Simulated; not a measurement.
# Ga2S3: a trial structure relaxed

Where does Ga2S3 go from the start given, structure reported for this formula (Cc, No. 9)?

Program: an electronic-structure code. Level of theory: DFT PBE, scalar-relativistic, plane waves, PAW. These are calculated values, not measurements.

## Step 1: The system as given

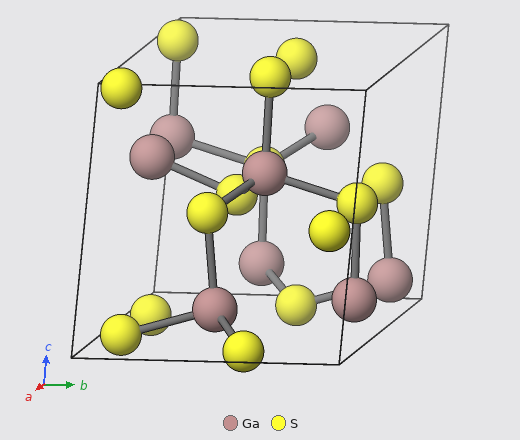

Start, viewed slightly off an axis; gallium pink, sulfur yellow. Atoms on the faces are drawn again on the opposite ones. The cell drawn here is the conventional one.

Coordinates:

```xyz
10
Lattice="5.5535 -3.1975 0.0000 5.5535 3.1975 0.0000 -3.6339 0.0000 6.0074" Properties=species:S:1:pos:R:3 pbc="T T T"
Ga    5.5668   -0.6245    0.7516
Ga    3.7498    0.6245    3.7554
Ga    1.8042   -0.4345    0.6944
Ga   -0.0127    0.4345    3.6981
S     1.9229   -2.6469    5.9101
S     3.7399    2.6469    2.9064
S     1.9353   -0.5915    3.0031
S     0.1184    0.5915    6.0068
S     7.4567    0.5372    0.0505
S     5.6397   -0.5372    3.0542
```

## Step 2: A first look at the start

input.yaml

```yaml
crystal:
  lattice:
    - [5.5535, -3.1975, 0.0]
    - [5.5535, 3.1975, 0.0]
    - [-3.63392, 0.0, 6.00742]
  atoms:
    - { symbol: Ga, position: [0.63979, 0.44447, 0.12512] }
    - { symbol: Ga, position: [0.44447, 0.63979, 0.62512] }
    - { symbol: Ga, position: [0.2682, 0.13232, 0.11559] }
    - { symbol: Ga, position: [0.13232, 0.2682, 0.61559] }
    - { symbol: S, position: [0.9089, 0.0811, 0.9838] }
    - { symbol: S, position: [0.0811, 0.9089, 0.4838] }
    - { symbol: S, position: [0.4303, 0.2453, 0.4999] }
    - { symbol: S, position: [0.2453, 0.4303, 0.9999] }
    - { symbol: S, position: [0.5901, 0.7581, 0.0084] }
    - { symbol: S, position: [0.7581, 0.5901, 0.5084] }
basis:
  ecutwfc: 420
kpoints:
  mp_grid: { grid: [4, 4, 4] }
hamiltonian:
  xc: pbe
scf:
  occupations: { method: gaussian, width: 0.1 }
  lower_state_search: "off"
output:
  forces: true
  stress: true
  eigenvalues: true
```

Command:

```console
dft run input.yaml --threads 1 --pin off --max-ram 2560MiB --backend cpu --events-out ev --progress --plain --runs-dir out
```

Standard output:

```text
Warning: RAYON_NUM_THREADS=1 ignored (pool sized by the plan → 1); use --threads N
Engine: dft, aarch64-unknown-linux-gnu
Pseudopotentials: kind: paw
Pseudopotential: Ga, paw, valence charge 13, recommended cutoff 420 eV (normal), Ga.paw
Pseudopotential: S, paw, valence charge 6, recommended cutoff 420 eV (normal), S.paw
Functional definition: PBE
  parameter kappa = 0.804
  parameter beta = 0.06672455060314922
  exchange = pbe_x(kappa = kappa, mu = beta*pi^2/3)
  correlation = pbe_c(beta = beta)
Crystal: 10 atoms, lattice volume = 213.351 Å³
Basis set: ecut = 420 eV, 4167 PW (Γ), exchange–correlation on 90×90×96 points (8 copies of the dense FFT grid, shifted against one another)
Bands: 54, of which v1, the nominal top of the filled ones, is band 44 counted from 1 (43 counted from 0)
Symmetry: 2 space group operations
Space group: Cc (ITA 9), of the structure as read, at distance tolerance 6.0e-5 Å
k-points: 24 of 64 (time reversal used)
Non-local potential: Ga, projectors of the file, l = 0: 2, l = 1: 2, l = 2: 3, l = 3: 1
Non-local potential: S, projectors of the file, l = 0: 2, l = 1: 2, l = 2: 2
PAW form: soft (Blöchl's): semilocal exchange-correlation on the pseudo side does not see the compensation charge
PAW one-centre angular grid: Ga, 590 points (default); XC on 64 Gauss nodes
PAW one-centre angular grid: S, 110 points (default); XC on 64 Gauss nodes
Initial density: superposition of atomic densities (neutral atoms: chi_scale 0, normalization atom), corrected by the library's trained network
Initial wavefunctions: pseudopotential atomic-orbital guess
Functional: x = pbe(κ = 0.804, μ = 0.2195149727645171), c = pbe(β = 0.06672455060314922)
SCF iter   1: F=—  HF=-20551.016202 eV  |F-HF|=—  |Δ(HF+E_count)|=         —  Δρ=9.02e-4  dr2=1.31e-3  ethr=1.77e-3  ⟨swp⟩=6.6  Hψ=5105  notcnv=0
preconditioner: auto → Resta (q_TF=auto, 2.354 Å⁻¹)  ε∞=3.9  [insulator: Δε(μ)=1.881 eV  Ē_g=13.904 eV  σ=0.100 eV  W_gap=1.00  n_scr=52 (ndim 8)  ℏωp=23.8 eV  f_vac=0.021  D(μ)=0.00/eV (n_scr^D=0)  ε∞_Penn≈3.9]
SCF iter   2: F=—  HF=-20551.017005 eV  |F-HF|=—  |Δ(HF+E_count)|=   8.02e-4  Δρ=5.23e-4  dr2=5.00e-4  ethr=1.49e-6  ⟨swp⟩=2.0  Hψ=2568  notcnv=0
SCF iter   3: F=—  HF=-20551.017489 eV  |F-HF|=—  |Δ(HF+E_count)|=   4.84e-4  Δρ=1.76e-4  dr2=7.43e-5  ethr=5.68e-7  ⟨swp⟩=2.0  Hψ=1742  notcnv=0
automatic band count: iteration 3 solves 51 bands in place of 54: the levels show a gap, and the empty bands left out lie too high to hold charge; the band table lists the bands solved (type scf.n_extra_bands for more)
SCF iter   4: F=—  HF=-20551.017464 eV  |F-HF|=—  |Δ(HF+E_count)|=   2.53e-5  Δρ=6.70e-5  dr2=1.11e-5  ethr=8.44e-8  ⟨swp⟩=2.0  Hψ=2095  notcnv=0
SCF iter   5: F=—  HF=-20551.017468 eV  |F-HF|=—  |Δ(HF+E_count)|=   4.42e-6  Δρ=3.03e-5  dr2=1.51e-6  ethr=1.26e-8  ⟨swp⟩=2.0  Hψ=2210  notcnv=0
SCF iter   6: F=—  HF=-20551.017468 eV  |F-HF|=—  |Δ(HF+E_count)|=   6.15e-7  Δρ=8.83e-6  dr2=1.74e-7  ethr=1.72e-9  ⟨swp⟩=2.0  Hψ=2183  notcnv=0
SCF iter   7: F=-20551.017468 eV  HF=-20551.017468 eV  |F-HF|=1.89e-8  |Δ(HF+E_count)|=   2.49e-7  Δρ=2.61e-6  dr2=2.10e-8  ethr=1.14e-10  ⟨swp⟩=8.0  Hψ=4946  notcnv=0
SCF 1 converged in 7 iterations: F = -20551.017468 eV  dr2 = 2.10e-8
SCF converged after 7 iterations
Free energy (F): -20551.017468 eV
Harris-Foulkes:  -20551.017468 eV  (|F-HF|=1.89e-8)
Internal energy: -20551.017468 eV  (E = F + TS)
E sigma→0 (E₀):  -20551.017468 eV
Fermi energy:    6.699925 eV
--- Per-component energies (eV) ---
  E_band       = -349.511734
  E_kinetic    = 1104.498349
  E_local      = -10065.607698  (includes V_loc(G=0)·N_el)
  E_nonlocal   = 1879.443771
  E_hartree    = 4588.947142
  E_xc         = -857.186721
  E_vxc        = -754.462382  (∫ρ·V_xc dr)
  E_paw        = -11567.221328  (= ΣΔE_a)
  E_vpaw       = -1691.273928  (= ΣTr[D̂ρ^β])
  E_aug_tail   = -0.000469  (compensation charges beyond the density's cutoff)
  E_ewald      = -5633.890514
  E_smearing   = -0.000000  (= −TS)
  E_closure    = 0.000000  (closes the sum)
  Σ components = -20551.017468   (vs F -20551.017468, Δ=0.00e0)
--- Forces (eV/Å), atoms counted from 1 ---
  atom   1  Ga    -0.01999240     0.07962761     0.00034437
  atom   2  Ga    -0.01999240    -0.07962761     0.00034437
  atom   3  Ga     0.03387380     0.01730980    -0.01059953
  atom   4  Ga     0.03387380    -0.01730980    -0.01059953
  atom   5  S     -0.18061287    -0.15906982    -0.20961246
  atom   6  S     -0.18061287     0.15906982    -0.20961246
  atom   7  S      0.02458187    -0.19508317     0.09616647
  atom   8  S      0.02458187     0.19508317     0.09616647
  atom   9  S      0.14217446    -0.10967528     0.12371930
  atom  10  S      0.14217446     0.10967528     0.12371930
  max |Σ_I F_I| component: 4.97e-5 eV/Å
--- Stress (GPa, compression-positive) ---
        3.458064       0.000000       0.232148
        0.000000       3.736845       0.000000
        0.232148       0.000000       3.541863
  P = ⅓ Tr σ = 3.5789 GPa (35.789 kbar)
--- Band table (eV; the first three rows and the last of 24) ---
  k-point 0: bands = ["-9.2829", "-9.2563", "-9.2542", "-9.2145", "-9.1638", "-8.9991", "-8.9933", "-8.9871", "-8.9709", "-8.9704", "-8.9511", "-8.9342", "-8.9021", "-8.8894", "-8.8881", "-8.8863", "-8.8845", "-8.8780", "-8.8702", "-8.8683", "-8.4153", "-6.6126", "-6.4151", "-6.4063", "-5.8008", "-5.6940", "-1.3602", "-1.2786", "-1.1619", "1.2251", "1.3951", "1.4307", "2.0441", "2.2042", "2.2190", "3.0168", "3.1537", "3.6369", "4.1442", "4.4085", "4.7122", "5.0804", "5.2244", "5.7534", "7.6465", "8.1430", "8.9065", "9.1678", "10.0088", "10.4899", "10.9173"]
  k-point 1: bands = ["-9.2716", "-9.2598", "-9.2549", "-9.2191", "-9.1559", "-9.0512", "-8.9977", "-8.9863", "-8.9749", "-8.9723", "-8.9468", "-8.9357", "-8.9028", "-8.8946", "-8.8861", "-8.8856", "-8.8813", "-8.8777", "-8.8708", "-8.8659", "-8.1886", "-6.9774", "-6.4205", "-6.4135", "-5.7547", "-5.7008", "-1.2348", "-1.1851", "-0.5653", "1.0291", "1.4530", "1.5033", "1.8669", "2.2489", "2.3914", "2.6102", "2.9148", "3.3848", "4.0875", "4.4091", "4.7148", "4.7348", "5.1408", "5.4336", "8.2856", "8.4168", "9.1898", "9.2717", "9.5256", "10.7441", "10.9190"]
  k-point 2: bands = ["-9.2635", "-9.2635", "-9.2371", "-9.2371", "-9.1231", "-9.1231", "-8.9916", "-8.9916", "-8.9759", "-8.9759", "-8.9401", "-8.9401", "-8.9006", "-8.9006", "-8.8824", "-8.8824", "-8.8807", "-8.8807", "-8.8670", "-8.8670", "-7.6426", "-7.6426", "-6.4232", "-6.4232", "-5.7176", "-5.7176", "-1.0698", "-1.0698", "0.6382", "0.6382", "1.1031", "1.1031", "2.1399", "2.1399", "2.5299", "2.5299", "2.9095", "2.9095", "4.0268", "4.0268", "4.6263", "4.6263", "5.1523", "5.1523", "8.7268", "8.7268", "9.4842", "9.4842", "9.9671", "9.9671", "11.3671"]
  k-point 23: bands = ["-9.2724", "-9.2724", "-9.2192", "-9.2192", "-9.1458", "-9.1458", "-8.9793", "-8.9793", "-8.9648", "-8.9648", "-8.9478", "-8.9478", "-8.9025", "-8.9025", "-8.8912", "-8.8912", "-8.8743", "-8.8743", "-8.8664", "-8.8664", "-7.4986", "-7.4986", "-6.5321", "-6.5321", "-5.8380", "-5.8380", "-1.1643", "-1.1643", "0.2623", "0.2623", "1.4927", "1.4927", "2.4821", "2.4821", "2.8566", "2.8566", "3.4206", "3.4206", "3.9540", "3.9540", "4.2761", "4.2761", "5.1729", "5.1729", "8.3270", "8.3270", "9.1218", "9.1218", "9.8073", "9.8073", "10.5542"]
```

Run time: 17 s. Hardware: 1 thread of Arm Neoverse V2, shared host; peak memory 0.49 GiB.

Read-out: pressure 3.6 GPa, largest force 0.32 eV/Å, gap on this mesh 1.89 eV. By this gap the next run takes a mesh of 6×6×6 and a smearing of 0.02 eV.

(Part 1 of 3 ends here.)
